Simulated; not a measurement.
# The complex S_P-In_B in BP (F-43m) at charge 0

How does the lattice of BP (F-43m) respond to S_P-In_B at charge 0, and which states lie at the filling edge? The model is a cell of 54 host atoms with 1 P and 1 B taken out and 1 S and 1 In put in.

Program: an electronic-structure code. Level of theory: plane-wave PAW DFT, r2SCAN; relaxation and single points of a defect supercell. Results are calculated unless marked as measured.

## (1) Set-up

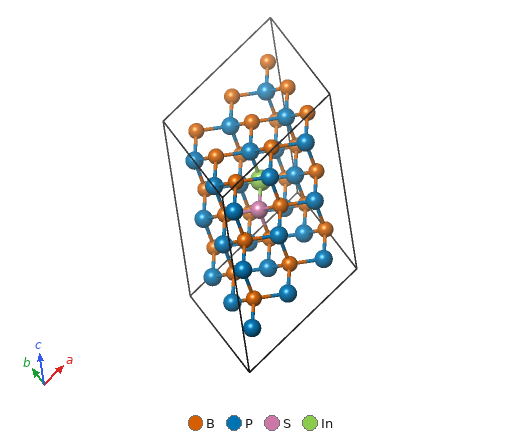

The starting structure, seen slightly off an axis (boron orange, phosphorus blue, sulfur pink, indium green).

The cell holds 54 atoms: 26 B, 26 P, 1 S and 1 In. Cell: a = 9.623 Å, b = 9.623 Å, c = 9.623 Å, α = 60.0°, β = 60.0°, γ = 60.0°. It derives from BP (space group F-43m). Nearest the centre at fractional (0.292, 0.625, 0.625): In35 at 0.98 Å, S10 at 0.98 Å, P16 at 2.47 Å, P12 at 2.47 Å, P28 at 2.47 Å, B17 at 2.47 Å, B33 at 2.47 Å, B29 at 2.47 Å.

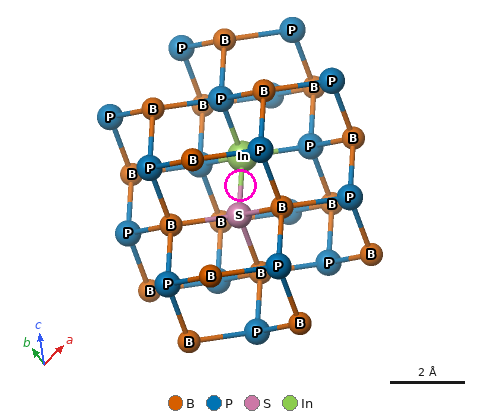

The atoms within 5 Å of the centre. A ring marks the centre wherever it is empty.

Structure file:

```xyz
54
Lattice="0.0000 6.8046 6.8046 6.8046 0.0000 6.8046 6.8046 6.8046 0.0000" Properties=species:S:1:pos:R:3 pbc="T T T"
B     0.0000    0.0000    0.0000
P     3.4023    3.4023    3.4023
B     2.2682    2.2682    0.0000
P     5.6705    5.6705    3.4023
B     4.5364    4.5364    0.0000
P     7.9386    7.9386    3.4023
B     2.2682    0.0000    2.2682
P     5.6705    3.4023    5.6705
B     4.5364    2.2682    2.2682
S     7.9386    5.6705    5.6705
B     6.8046    4.5364    2.2682
P    10.2068    7.9386    5.6705
B     4.5364    0.0000    4.5364
P     7.9386    3.4023    7.9386
B     6.8046    2.2682    4.5364
P    10.2068    5.6705    7.9386
B     9.0727    4.5364    4.5364
P    12.4750    7.9386    7.9386
B     0.0000    2.2682    2.2682
P     3.4023    5.6705    5.6705
B     2.2682    4.5364    2.2682
P     5.6705    7.9386    5.6705
B     4.5364    6.8046    2.2682
P     7.9386   10.2068    5.6705
B     2.2682    2.2682    4.5364
P     5.6705    5.6705    7.9386
B     4.5364    4.5364    4.5364
P     7.9386    7.9386    7.9386
B     6.8046    6.8046    4.5364
P    10.2068   10.2068    7.9386
B     4.5364    2.2682    6.8046
P     7.9386    5.6705   10.2068
B     6.8046    4.5364    6.8046
P    10.2068    7.9386   10.2068
In    9.0727    6.8046    6.8046
P    12.4750   10.2068   10.2068
B     0.0000    4.5364    4.5364
P     3.4023    7.9386    7.9386
B     2.2682    6.8046    4.5364
P     5.6705   10.2068    7.9386
B     4.5364    9.0727    4.5364
P     7.9386   12.4750    7.9386
B     2.2682    4.5364    6.8046
P     5.6705    7.9386   10.2068
B     4.5364    6.8046    6.8046
P     7.9386   10.2068   10.2068
B     6.8046    9.0727    6.8046
P    10.2068   12.4750   10.2068
B     4.5364    4.5364    9.0727
P     7.9386    7.9386   12.4750
B     6.8046    6.8046    9.0727
P    10.2068   10.2068   12.4750
B     9.0727    9.0727    9.0727
P    12.4750   12.4750   12.4750
```

The host's dielectric constants go in as inputs: 9.31 for the electrons alone, 9.42 with the ions, computed on the host (DFPT, PBEsol, on the r2SCAN cell), and a cell off the functional's own equilibrium shifts the ionic part.

The cell's shortest repeat is 9.6 Å.

The total moment is held at 1 μB.

## (2) Geometry, r2SCAN

Each atom starts 0.05 Å or so off its site in a random direction: a symmetric start keeps its symmetry, and would miss off-centre moves and Jahn–Teller distortions. Forces are taken on a 2×2×2 shifted mesh. The electron count is odd, so at least one spin is unpaired; this run locks the moment at 1 μB.

q0_M1.relax/input.yaml

```yaml
crystal:
  lattice:
    - [0.0, 2.26818541, 2.26818541]
    - [2.26818541, 0.0, 2.26818541]
    - [2.26818541, 2.26818541, 0.0]
  atoms:
    - { symbol: B, position: [0.0, 0.0, 0.0] }
    - { symbol: P, position: [0.75, 0.75, 0.75] }
  supercell: [3, 3, 3]
  defects:
    - { substitution: { at: 9, symbol: S } }
    - { substitution: { at: 34, symbol: In } }
basis:
  ecutwfc: 500
  xc_grid: 2
hamiltonian:
  xc: r2scan
  pseudopotentials: { kind: paw, paw: { folder: soft_1 } }
kpoints:
  mp_grid: { grid: [2, 2, 2], shift: [0.5, 0.5, 0.5] }
magnetization:
  spin_polarized: true
  initial_magnetization: 1
  spin_locking: { lock_magnetization: hard }
scf:
  occupations: { method: fixed }
  max_iter: 60
output:
  forces: true
  charged_corrections:
    epsilon: 9.31
    static_epsilon: 9.42
    defect_position: [0.291667, 0.625, 0.625]
relax:
  f_tol: 0.02
  max_steps: 80
  random_displacement: { amplitude: 0.05, seed: 2423 }
checkpoint:
  write: "../q0_M1.relax.run"
  compress: false
  write_wavefunctions: true
  write_every: 100000
```

Run with:

```console
dft run input.yaml --threads 4 --pin off --max-ram 7536MiB --backend cpu --events-out ev --progress --plain --runs-dir out
```

Numbers of over 12 decimals in the logs are rounded to 6 here.

The log of the run:

```text
[... repeated set-up lines and file paths are left out, and long positions are rounded to six places ...]
Warning: This run holds its total moment fixed (magnetization.spin_locking.lock_magnetization: hard) and mixes its density by anderson or broyden (scf.mixing.algorithm, typed or taken by auto). [...]
Engine: dft, aarch64-unknown-linux-gnu
Pseudopotentials: kind: paw
Pseudopotential: B, paw, valence charge 3, recommended cutoff 500 eV (meta_gga), soft_1/B.paw
Pseudopotential: P, paw, valence charge 5, recommended cutoff 500 eV (meta_gga), soft_1/P.paw
Pseudopotential: S, paw, valence charge 6, recommended cutoff 500 eV (meta_gga), soft_1/S.paw
Pseudopotential: In, paw, valence charge 13, recommended cutoff 500 eV (meta_gga), soft_1/In.paw
Functional definition: r2SCAN
  parameter k0 = 0.174
  parameter k1 = 0.065
  parameter a1 = 4.9479
  exchange = r2scan_x(k0 = k0, k1 = k1, a1 = a1)
  correlation = r2scan_c
Crystal: 54 atoms, lattice volume = 630.129 Å³
Basis set: ecut = 500 eV, 16049 PW (Γ), exchange–correlation on 144×144×144 points (8 copies of the dense FFT grid, shifted against one another)
Bands: 168, of which v1, the nominal top of the filled ones, is band 114 counted from 1 (113 counted from 0)
Symmetry: 1 space group operations
k-points: 4 of 8 (time reversal used)
Non-local potential: B, projectors of the file, l = 0: 2, l = 1: 2, l = 2: 1
Non-local potential: P, projectors of the file, l = 0: 2, l = 1: 2, l = 2: 1
Non-local potential: S, projectors of the file, l = 0: 2, l = 1: 2, l = 2: 1
Non-local potential: In, projectors of the file, l = 0: 2, l = 1: 2, l = 2: 2, l = 3: 1
PAW form: soft (Blöchl's): semilocal exchange-correlation on the pseudo side does not see the compensation charge
PAW frozen core: B, regenerated for the run's functional (the file was generated under x = pbe(κ = 0.804, μ = 0.219515), c = pbe(β = 0.066725))
PAW frozen core: P, regenerated for the run's functional (the file was generated under x = pbe(κ = 0.804, μ = 0.219515), c = pbe(β = 0.066725))
PAW frozen core: S, regenerated for the run's functional (the file was generated under x = pbe(κ = 0.804, μ = 0.219515), c = pbe(β = 0.066725))
PAW frozen core: In, regenerated for the run's functional (the file was generated under x = pbe(κ = 0.804, μ = 0.219515), c = pbe(β = 0.066725))
PAW one-centre angular grid: B, 302 points (default); XC on 223 of its mesh's 2233 points in the sphere
PAW one-centre angular grid: P, 302 points (default); XC on 160 Gauss nodes
PAW one-centre angular grid: S, 302 points (default); XC on 160 Gauss nodes
PAW one-centre angular grid: In, 590 points (default); XC on 160 Gauss nodes
Initial density: superposition of atomic densities (chi_scale 0.1, normalization cell, long waves kept (reshape's long-wave potential 0.09 eV rms))
Starting moments: Σ|m| = 1 μB on 54 of 54 sites
Initial wavefunctions: pseudopotential atomic-orbital guess
Functional: x = r2scan, c = r2scan; τ floored in thin density (d = 2e-4 eV/Å³)
SCF iter   1: F=—  HF=-30347.674458 eV  |F-HF|=—  |Δ(HF+E_count)|=         —  Δρ=4.28e-2 (↑4.24e-2 ↓4.28e-2)  dr2=5.53e1  dr2_τ=1.41e0  dr2_m=1.82e-3  M=1.000 μB ∫|m|=1.000 μB  β_m=1.20  ethr=3.10e-3  ⟨swp⟩=6.6  Hψ=5177  notcnv=0  defer=400
preconditioner: auto → Resta (q_TF=auto, 2.301 Å⁻¹)  ε∞=4.4  [insulator: Δε(μ)=0.001 eV  Ē_g=12.108 eV  n_scr=136 (ndim 8)  ℏωp=22.3 eV  f_vac=0.000  ε∞_Penn≈4.4]
spin=Collinear: Resta preconditioning applied to the charge; magnetization (m = ρ↑ − ρ↓) channel mixes plain (no charge-response kernel on spin).
SCF iter   2: F=—  HF=-30340.400288 eV  |F-HF|=—  |Δ(HF+E_count)|=    7.27e0  Δρ=2.95e-2 (↑2.94e-2 ↓2.95e-2)  dr2=2.40e1  dr2_τ=4.99e-2  dr2_m=2.99e-4  M=1.000 μB ∫|m|=1.006 μB  β_m=1.20  ethr=3.10e-3  ⟨swp⟩=3.1  Hψ=2207  notcnv=0  defer=400  κ⁻¹=1.0e0(r=1)
SCF iter   3: F=—  HF=-30336.802089 eV  |F-HF|=—  |Δ(HF+E_count)|=    3.60e0  Δρ=1.09e-2 (↑1.09e-2 ↓1.09e-2)  dr2=2.78e0  dr2_τ=1.06e-2  dr2_m=5.15e-4  M=1.000 μB ∫|m|=1.028 μB  β_m=1.20  ethr=3.10e-3  ⟨swp⟩=5.5  Hψ=2073  notcnv=0  defer=413  κ⁻¹=5.6e-2(r=2)
SCF iter   4: F=—  HF=-30336.704098 eV  |F-HF|=—  |Δ(HF+E_count)|=   9.80e-2  Δρ=5.62e-3 (↑5.60e-3 ↓5.62e-3)  dr2=9.05e-1  dr2_τ=2.59e-3  dr2_m=3.59e-5  M=1.000 μB ∫|m|=1.030 μB  β_m=1.20  ethr=1.22e-3  ⟨swp⟩=3.0  Hψ=1779  notcnv=0  defer=417  κ⁻¹=7.0e-3(r=3)
SCF iter   5: F=—  HF=-30336.680268 eV  |F-HF|=—  |Δ(HF+E_count)|=   2.38e-2  Δρ=1.69e-3 (↑1.69e-3 ↓1.61e-3)  dr2=1.33e-1  dr2_τ=1.56e-3  dr2_m=4.18e-4  M=1.000 μB ∫|m|=1.029 μB  β_m=1.20  ethr=3.98e-4  ⟨swp⟩=4.5  Hψ=1963  notcnv=0  defer=420  κ⁻¹=3.4e-4(r=4)
SCF iter   6: F=—  HF=-30336.654702 eV  |F-HF|=—  |Δ(HF+E_count)|=   2.56e-2  Δρ=9.60e-4 (↑9.60e-4 ↓9.58e-4)  dr2=1.83e-2  dr2_τ=2.02e-4  dr2_m=1.80e-5  M=1.000 μB ∫|m|=1.027 μB  β_m=1.20  ethr=5.87e-5  ⟨swp⟩=4.8  Hψ=2007  notcnv=0  defer=420  κ⁻¹=1.6e-4(r=5)
SCF iter   7: F=—  HF=-30336.659912 eV  |F-HF|=—  |Δ(HF+E_count)|=   5.21e-3  Δρ=4.09e-4 (↑4.09e-4 ↓4.00e-4)  dr2=3.54e-3  dr2_τ=9.24e-5  dr2_m=1.73e-5  M=1.000 μB ∫|m|=1.025 μB  β_m=1.20  ethr=8.05e-6  ⟨swp⟩=3.4  Hψ=1931  notcnv=0  defer=420  κ⁻¹=3.6e-5(r=6)
SCF iter   8: F=—  HF=-30336.659447 eV  |F-HF|=—  |Δ(HF+E_count)|=   4.65e-4  Δρ=2.66e-4 (↑2.66e-4 ↓2.62e-4)  dr2=9.89e-4  dr2_τ=1.95e-5  dr2_m=2.99e-6  M=1.000 μB ∫|m|=1.026 μB  β_m=1.20  ethr=1.56e-6  ⟨swp⟩=2.8  Hψ=2387  notcnv=0  defer=420  κ⁻¹=6.5e-6(r=7)
SCF iter   9: F=—  HF=-30336.659946 eV  |F-HF|=—  |Δ(HF+E_count)|=   4.99e-4  Δρ=4.98e-5 (↑4.33e-5 ↓4.98e-5)  dr2=5.48e-5  dr2_τ=6.80e-7  dr2_m=1.37e-6  M=1.000 μB ∫|m|=1.027 μB  β_m=1.20  ethr=4.36e-7  ⟨swp⟩=2.0  Hψ=1893  notcnv=0  defer=420  κ⁻¹=6.5e-7(r=8)
SCF iter  10: F=—  HF=-30336.659957 eV  |F-HF|=—  |Δ(HF+E_count)|=   1.09e-5  Δρ=1.97e-5 (↑1.97e-5 ↓1.85e-5)  dr2=6.17e-6  dr2_τ=2.74e-7  dr2_m=2.53e-7  M=1.000 μB ∫|m|=1.027 μB  β_m=1.20  ethr=4.41e-9  ⟨swp⟩=6.5  Hψ=4639  notcnv=0  κ⁻¹=3.0e-7(r=8)
SCF iter  11: F=-30336.659955 eV  HF=-30336.659956 eV  |F-HF|=9.63e-7  |Δ(HF+E_count)|=   6.80e-7  Δρ=8.80e-6 (↑8.39e-6 ↓8.80e-6)  dr2=1.10e-6  dr2_τ=7.93e-8  dr2_m=2.08e-8  M=1.000 μB ∫|m|=1.026 μB  ethr=2.72e-9  ⟨swp⟩=5.0  Hψ=4068  notcnv=0
SCF 1 converged in 11 iterations: F = -30336.659955 eV  dr2 = 1.10e-6
  greatest PAW one-centre occupation: 0.977 electrons in one spin orbital (limit 2), on the In atom at site 34 (counted from 0), in its partial waves of l = 2
relax step   1: F+E_penalty+E_count = -30336.65995521 eV  Δ(F+E_penalty+E_count) = +0.000e0 eV  max|allowed force component| = 9.425e0 eV/Å  Δτ_max = 0.0000 Å  (11 SCF iters, dr2 threshold 1.00e-5 eV, accepted)
[... the SCF cycles and remarks between the steps are left out from here to the last step ...]
relax step   2: F+E_penalty+E_count = -30344.17856420 eV  Δ(F+E_penalty+E_count) = -7.519e0 eV  max|allowed force component| = 3.508e0 eV/Å  Δτ_max = 0.1949 Å  (8 SCF iters, dr2 threshold 1.00e-4 eV, accepted)
relax step   3: F+E_penalty+E_count = -30346.17764026 eV  Δ(F+E_penalty+E_count) = -1.999e0 eV  max|allowed force component| = 2.542e-1 eV/Å  Δτ_max = 0.1853 Å  (8 SCF iters, dr2 threshold 1.00e-4 eV, accepted)
relax step   4: F+E_penalty+E_count = -30346.20767056 eV  Δ(F+E_penalty+E_count) = -3.003e-2 eV  max|allowed force component| = 2.603e-2 eV/Å  Δτ_max = 0.0243 Å  (8 SCF iters, dr2 threshold 4.04e-6 eV, accepted)
SCF iter   1: F=—  HF=-30346.207618 eV  |F-HF|=—  |Δ(HF+E_count)|=         —  Δρ=1.02e-4 (↑9.95e-5 ↓1.02e-4)  dr2=2.18e-4  dr2_τ=1.71e-4  dr2_m=4.41e-7  M=1.000 μB ∫|m|=1.027 μB  β_m=1.20  ethr=1.17e-6  ⟨swp⟩=5.1  Hψ=3285  notcnv=0  defer=419
SCF iter   2: F=—  HF=-30346.208274 eV  |F-HF|=—  |Δ(HF+E_count)|=   6.56e-4  Δρ=7.20e-5 (↑7.20e-5 ↓7.14e-5)  dr2=8.82e-5  dr2_τ=2.65e-7  dr2_m=2.46e-8  M=1.000 μB ∫|m|=1.026 μB  β_m=1.20  ethr=9.62e-8  ⟨swp⟩=2.0  Hψ=2316  notcnv=0  defer=419  κ⁻¹=1.0e0(r=1)
SCF iter   3: F=—  HF=-30346.208057 eV  |F-HF|=—  |Δ(HF+E_count)|=   2.17e-4  Δρ=4.67e-5 (↑4.66e-5 ↓4.67e-5)  dr2=3.48e-5  dr2_τ=1.21e-7  dr2_m=1.41e-9  M=1.000 μB ∫|m|=1.026 μB  β_m=1.20  ethr=3.88e-8  ⟨swp⟩=1.2  Hψ=972  notcnv=0  defer=419  κ⁻¹=5.4e-2(r=2)
SCF iter   4: F=—  HF=-30346.208058 eV  |F-HF|=—  |Δ(HF+E_count)|=   9.68e-7  Δρ=1.05e-5 (↑1.04e-5 ↓1.05e-5)  dr2=3.08e-6  dr2_τ=6.30e-9  dr2_m=4.05e-9  M=1.000 μB ∫|m|=1.026 μB  β_m=1.20  ethr=1.53e-8  ⟨swp⟩=2.0  Hψ=1856  notcnv=0  defer=419  κ⁻¹=1.2e-3(r=3)
SCF iter   5: F=—  HF=-30346.208058 eV  |F-HF|=—  |Δ(HF+E_count)|=   3.58e-8  Δρ=6.29e-6 (↑6.29e-6 ↓6.24e-6)  dr2=6.32e-7  dr2_τ=4.17e-9  dr2_m=1.62e-9  M=1.000 μB ∫|m|=1.026 μB  β_m=1.20  ethr=1.36e-9  ⟨swp⟩=2.0  Hψ=1867  notcnv=0  defer=419  κ⁻¹=7.5e-4(r=4)
SCF iter   6: F=—  HF=-30346.208058 eV  |F-HF|=—  |Δ(HF+E_count)|=   1.81e-7  Δρ=1.63e-6 (↑1.63e-6 ↓1.58e-6)  dr2=5.55e-8  dr2_τ=3.14e-10  dr2_m=4.55e-10  M=1.000 μB ∫|m|=1.026 μB  β_m=1.20  ethr=4.41e-11  ⟨swp⟩=3.0  Hψ=4884  notcnv=0  κ⁻¹=9.0e-5(r=5)
SCF iter   7: F=-30346.208058 eV  HF=-30346.208058 eV  |F-HF|=4.74e-9  |Δ(HF+E_count)|=   1.66e-8  Δρ=8.17e-7 (↑7.95e-7 ↓8.17e-7)  dr2=1.26e-8  dr2_τ=8.75e-11  dr2_m=1.29e-10  M=1.000 μB ∫|m|=1.026 μB  ethr=2.45e-11  ⟨swp⟩=3.4  Hψ=3195  notcnv=0
SCF 5 converged in 7 iterations: F = -30346.208058 eV  dr2 = 1.26e-8
relax step   5: F+E_penalty+E_count = -30346.20805841 eV  Δ(F+E_penalty+E_count) = -3.878e-4 eV  max|allowed force component| = 7.744e-3 eV/Å  Δτ_max = 0.0060 Å  (7 SCF iters, accepted)
NSCF: frozen V_eff on 4 k-points
the band table was solved once a step of the walk had ended and its energy, with any forces and stress, was formed, with the checks that follow a solve (8191 applications of the Hamiltonian). They found nothing against the state; [...]
iter 1 solved again at ethr=5.51e-12 eV; its pass at ethr=3.10e-3 eV (dr2=1.25e-8 eV) is discarded
SCF iter   1: F=—  HF=-30346.208058 eV  |F-HF|=—  |Δ(HF+E_count)|=         —  Δρ=8.15e-7 (↑7.93e-7 ↓8.15e-7)  dr2=1.25e-8  dr2_τ=8.70e-11  dr2_m=1.28e-10  M=1.000 μB ∫|m|=1.026 μB  β_m=1.20  ethr=5.51e-12  ⟨swp⟩=1.0  Hψ=3760  notcnv=0
SCF iter   2: F=-30346.208058 eV  HF=-30346.208058 eV  |F-HF|=3.70e-9  |Δ(HF+E_count)|=   2.42e-9  Δρ=6.01e-7 (↑6.00e-7 ↓6.01e-7)  dr2=7.00e-9  dr2_τ=3.79e-11  dr2_m=8.23e-12  M=1.000 μB ∫|m|=1.026 μB  ethr=5.51e-12  ⟨swp⟩=2.5  Hψ=2288  notcnv=0
SCF 6 converged in 2 iterations: F = -30346.208058 eV  dr2 = 7.00e-9
NSCF: frozen V_eff on 4 k-points
the band table was solved once a step of the walk had ended and its energy, with any forces and stress, was formed, with the checks that follow a solve (4994 applications of the Hamiltonian). They found nothing against the state; [...]
SCF converged after 2 iterations
Stability not checked: this state was not tested for a lower state beside it, because the mixer in use, unlike msr1, does not test its closes by its own steps (another_mixer; see scf.mixing.algorithm and scf.lower_state_search)
Magnetization: 1.0000 μB (114.0000 up, 113.0000 down)
Absolute magnetization: 1.0276 μB (∫|ρ↑−ρ↓|, with the PAW one-centre terms)
Spin contamination: 0.0007 ħ² per cell (⟨S²⟩ above its minimum at these occupations)
Per-site moments (μB) at R_I (Å): [(0.00455517, 0.808054), (0.00305855, 0.787787), (0.00767595, 0.807906), [... 51 left out ...]
Free energy (F): -30346.208058 eV
Harris-Foulkes:  -30346.208058 eV  (|F-HF|=3.70e-9)
Internal energy: -30346.208058 eV  (E = F + TS)
E sigma→0 (E₀):  -30346.208058 eV
Fermi energy:    11.207164 (↑ 11.207164, ↓ 9.739591) eV
--- Per-component energies (eV) ---
  E_band       = 537.863087
  E_kinetic    = 3499.514608
  E_local      = -2995.087276  (includes V_loc(G=0)·N_el)
  E_nonlocal   = 1375.876027
  E_hartree    = 1059.688762
  E_xc         = -2868.391074
  E_vxc        = -3037.051832  (∫ρ·V_xc dr)
  E_paw        = -21640.323199  (= ΣΔE_a)
  E_vpaw       = -565.068650  (= ΣTr[D̂ρ^β])
  E_aug_tail   = -0.000062  (compensation charges beyond the density's cutoff)
  E_vtau       = 140.302738  (kinetic-family band-sum trace: ∫τ·v_τ [+ j·A + Jᵃ·Aᵃ] dr)
  E_ewald      = -8775.500231
  E_core_change = -1.985613  (= ΣΔE_core)
  E_smearing   = -0.000000  (= −TS)
  E_closure    = 0.000000  (closes the sum)
  Σ components = -30346.208058   (vs F -30346.208058, Δ=0.00e0)
--- Forces (eV/Å), atoms counted from 1 ---
  atom   1  B     -0.00063822     0.00046473     0.00035654
  atom   2  P     -0.00115941     0.00001075    -0.00016628
  [... 2 atoms left out ...]
  atom   5  B     -0.00109577     0.00258167     0.00025690
  [... 4 atoms left out ...]
  atom  10  S      0.00698932     0.00688995     0.00687810
  [... 1 atom left out ...]
  atom  12  P      0.00189478     0.00195814    -0.00748690
  atom  13  B     -0.00089490     0.00015839     0.00286289
  [... 2 atoms left out ...]
  atom  16  P      0.00203245    -0.00716316     0.00163553
  atom  17  B     -0.00327461     0.00315431     0.00321139
  [... 10 atoms left out ...]
  atom  28  P     -0.00781417     0.00190588     0.00217466
  atom  29  B      0.00337702    -0.00364612     0.00345962
  [... 3 atoms left out ...]
  atom  33  B      0.00309166     0.00347745    -0.00298117
  [... 1 atom left out ...]
  atom  35  In    -0.00756029    -0.00741001    -0.00706435
  [... 19 atoms left out ...]
  max |Σ_I F_I| component: 3.96e-3 eV/Å
--- Band table (eV; the first three rows and the last of 8) ---
  k-point 0 ↑: bands = ["-7.5962", "-6.4634", "-5.8650", "-5.8649", [... 160 left out ...] "16.1068", "16.1326", "16.1327", "17.0183"]
  k-point 1 ↑: bands = ["-7.5689", "-6.2395", "-5.9806", "-5.8698", [... 160 left out ...] "16.0235", "16.0362", "16.0752", "16.2031"]
  [... further k-points left out ...]
--- Relaxed structure (5 steps of the walk, 5 accepted, 0 SCFs on fresh bases) ---
  F+E_penalty+E_count = -30346.20805841 eV   max|allowed force component| = 7.744e-3 eV/Å
  atoms:
    - { symbol: B, position: [-0.001353, 0.000674, 0.001150] }
    - { symbol: P, position: [0.250147, 0.249134, 0.249607] }
    [... 2 atoms left out ...]
    - { symbol: B, position: [-0.006837, 0.006082, 0.667816] }
    [... 4 atoms left out ...]
    - { symbol: S, position: [0.235392, 0.569856, 0.570337] }
    [... 1 atom left out ...]
    - { symbol: P, position: [0.234118, 0.568582, 0.960124] }
    - { symbol: B, position: [-0.006833, 0.667334, 0.006560] }
    [... 2 atoms left out ...]
    - { symbol: P, position: [0.234114, 0.959650, 0.569057] }
    - { symbol: B, position: [-0.009138, 0.668471, 0.668950] }
    [... 10 atoms left out ...]
    - { symbol: P, position: [0.625169, 0.568585, 0.569066] }
    - { symbol: B, position: [0.334009, 0.325322, 0.668957] }
    [... 3 atoms left out ...]
    - { symbol: B, position: [0.334006, 0.668475, 0.325807] }
    [... 1 atom left out ...]
    - { symbol: In, position: [0.334303, 0.668785, 0.669260] }
    [... 19 atoms left out ...]
```

The job ended after 6.3 min (4 threads of Arm Neoverse V1, shared host; peak memory 3.7 GiB; 25 min of CPU time).

[end of part 1 of 2]

[Logs are printed without paths, hosts, clocks, repeated set-up lines and the standing remarks that a program may print on its own settings, such as how far it seeks lower states.]

[Hosts, paths, dates, database ids (printed as entryN), source tags and the programs' standing remarks are cut or masked in the printed files.]

[A defect's name tells the site on which it was built; relaxed atoms can leave that site.]

[For some hosts the program warned that the k-mesh of the response run may be too coarse for force constants and the static dielectric constant; such warnings are not shown here.]
